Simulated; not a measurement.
# ²³Na MAS NMR of Na₃PS₄ at two fields

Na₃PS₄ (space group I4̄3m, No. 217). The field gradients at the nuclei come from a PBEsol calculation by the program. ²³Na has spin 3/2. Drawn is its central transition under fast spinning, to second order in the quadrupolar coupling, with 0.42 ppm of broadening; dotted lines mark the isotropic shift.

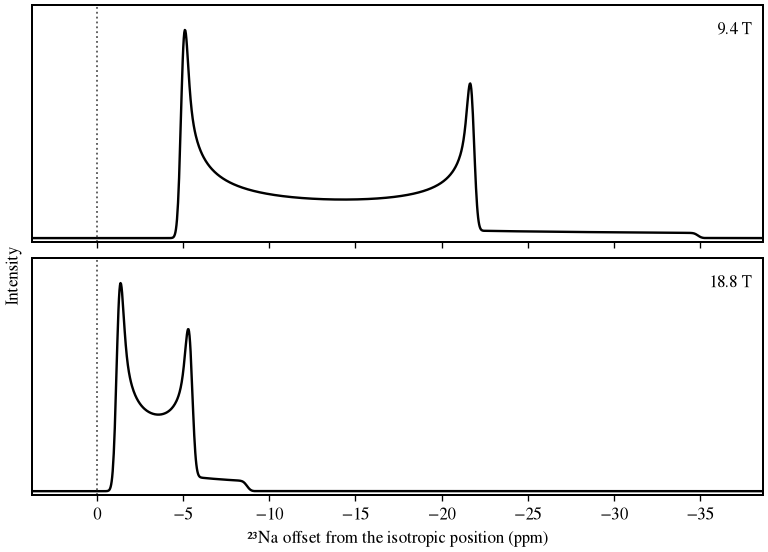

| site | neighbours | atoms in the computed cell | C_Q (MHz) | η |
| --- | --- | --- | --- | --- |
| Na | eight S at 2.84 to 3.44 Å | 3 | 2.50 | 0.00 |

The steps and horns of the line aren't separate sites; they belong to crystallites turned differently against the field. The second-order effect pulls the line to the right of its isotropic position, the centre of gravity of Na by 14.0 ppm at 9.4 T and by 3.5 ppm at 18.8 T. In ppm it falls with the square of the field, so the line also narrows by the same factor, 4.0. The structure is taken as given: this run doesn't tell whether it is the form that the compound takes at room conditions.

Run time: 2 s on 4 threads of Intel Xeon Platinum 8488C (Sapphire Rapids), shared host (SCF and fields at the nuclei, PBEsol, Na3PS4, 8 atoms, k-mesh 6×6×6, cutoff 420 eV).
